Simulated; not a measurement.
# Charge states of V_O in SnO₂

An O vacancy (V_O) in SnO₂ (P4₂/mnm), in a supercell of 72 atoms. The total energies were computed with r²SCAN. Zero on the horizontal axis is the valence edge.

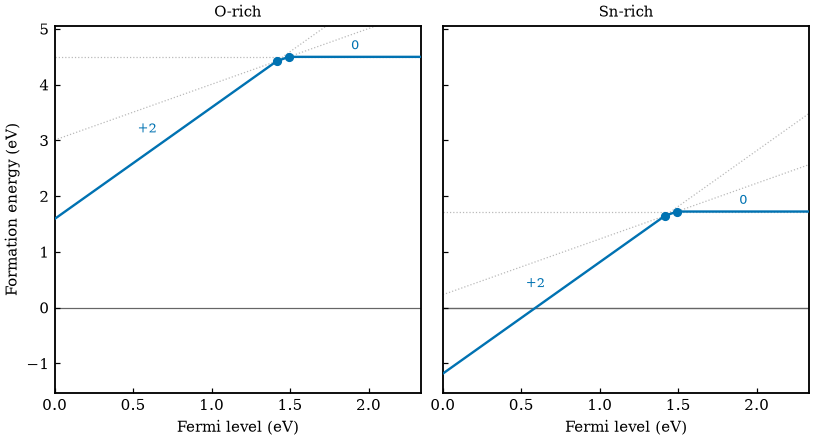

As the Fermi level rises through the gap, the lowest state goes +2 → +1 → 0. The transition levels are ε(+2/+1) = 1.41 eV and ε(+1/0) = 1.49 eV above the valence edge. The range of +1 is narrower than the shift that the finite-size corrections give these levels, so it is uncertain. Going from O-rich to Sn-rich conditions lowers all formation energies by 2.77 eV and leaves the transition levels where they are. Dotted lines continue the other charge states. Under Sn-rich conditions the energy falls below zero for some positions of the Fermi level, where the crystal would take up the defect by itself. Each limit is set by that element alone; where another compound of these elements is stable, the true range is narrower. Charge states from +2 to −1 were run. In charge state −1 carriers would sit in a band of the host, so it is left out. The corrections for finite cell size reach 0.43 eV. The gap is 2.34 eV in r²SCAN, as a rule still less than the measured one.

Measured cost of this study's runs, whether or not they are used above, all on 8 threads of Arm Neoverse V2, shared host:

| run | level | formula | atoms | charge | k-mesh | cutoff | runs | wall time |
| --- | --- | --- | --- | --- | --- | --- | --- | --- |
| relaxation of atoms | r2SCAN, spin-polarised | Sn24O47 | 71 | -1 | 1×1×1 | 500 eV | 1 | 3.5 min |
| relaxation of atoms | r2SCAN | Sn24O47 | 71 | 0 | 1×1×1 | 500 eV | 1 | 86 s |
| relaxation of atoms | r2SCAN, spin-polarised | Sn24O47 | 71 | +1 | 1×1×1 | 500 eV | 1 | 2.4 min |
| relaxation of atoms | r2SCAN | Sn24O47 | 71 | +2 | 1×1×1 | 500 eV | 1 | 83 s |
| relaxation of atoms and bands | r2SCAN | SnO2 | 6 | 0 | 2×2×3 | 500 eV | 1 | 4.2 s |
| SCF and fields at the nuclei, from a saved state | r2SCAN, spin-polarised | Sn24O47 | 71 | -1 | 2×2×2 | 500 eV | 1 | 3.6 min |
| SCF, from a saved state | r2SCAN | Sn24O47 | 71 | 0 | 2×2×2 | 500 eV | 4 | 76 to 81 s each |
| SCF and fields at the nuclei, from a saved state | r2SCAN, spin-polarised | Sn24O47 | 71 | +1 | 2×2×2 | 500 eV | 1 | 2.8 min |
| SCF, from a saved state | r2SCAN | Sn24O47 | 71 | +2 | 2×2×2 | 500 eV | 1 | 77 s |
| SCF and bands | r2SCAN | SnO2 | 6 | 0 | 4×4×6 | 500 eV | 1 | 3.7 s |
| place-levels (post-processing) | r2SCAN | Sn24O47 | 71 | 0 | – | – | 1 | 0.4 s |

Each time is that of one step. Some steps read the files of earlier runs, which need not all be listed here.
